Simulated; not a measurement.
# A sum rule for AlP

AlP (space group F4̄3m, No. 216), a = 5.451 Å. The program computed the response with PBE, for independent particles, on a mesh of 8 × 8 × 8 k-points, with Gaussian lines of 0.47 eV full width.

By the Kramers–Kronig relation, ε₂ at all energies fixes ε₁ at zero, which with the ions held still is ε∞.

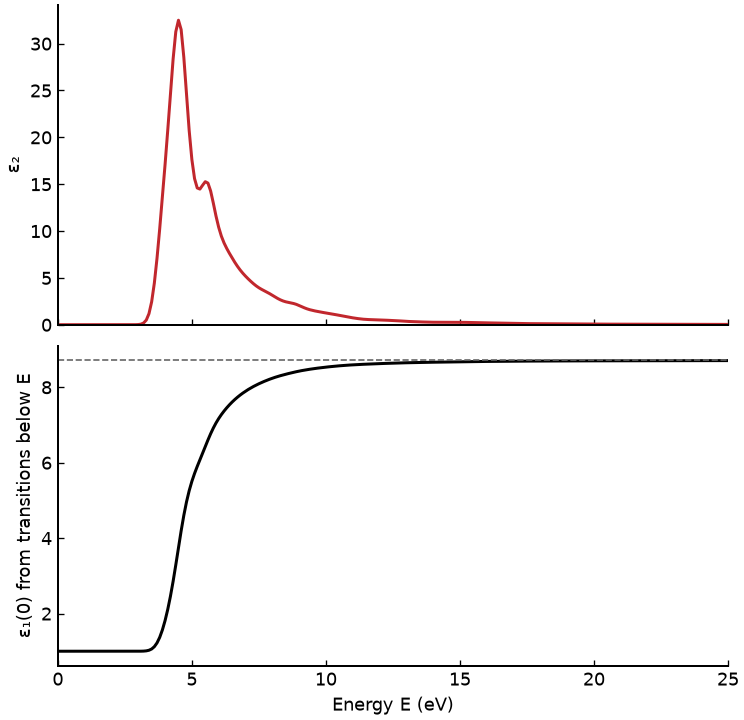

The lower curve adds up the transitions by ε₁(0) = 1 + (2/π) ∫ ε₂(E)/E dE, from zero to the energy on the axis. The dashed line marks where the run's own curve of ε₁ starts, 8.71. Half of what exceeds 1 is reached at 4.8 eV; transitions above 8 eV add 0.48. The integral ends at 8.71, within one per cent of that line. Weighted with E instead of 1/E, the same integral counts electrons: up to 25 eV it comes to 7.0 electrons for each AlP.

Without local fields ε∞ as a rule comes out larger than with them. Excitons are missing, so measured absorption is stronger near its onset. PBE as a rule gives too small a gap, and with it too large a dielectric constant.

Run time: 1 s on 16 threads of Arm Neoverse V2, shared host (SCF and optical response, PBE, AlP, 2 atoms, k-mesh 7×7×7, cutoff 420 eV, dense mesh 8×8×8).
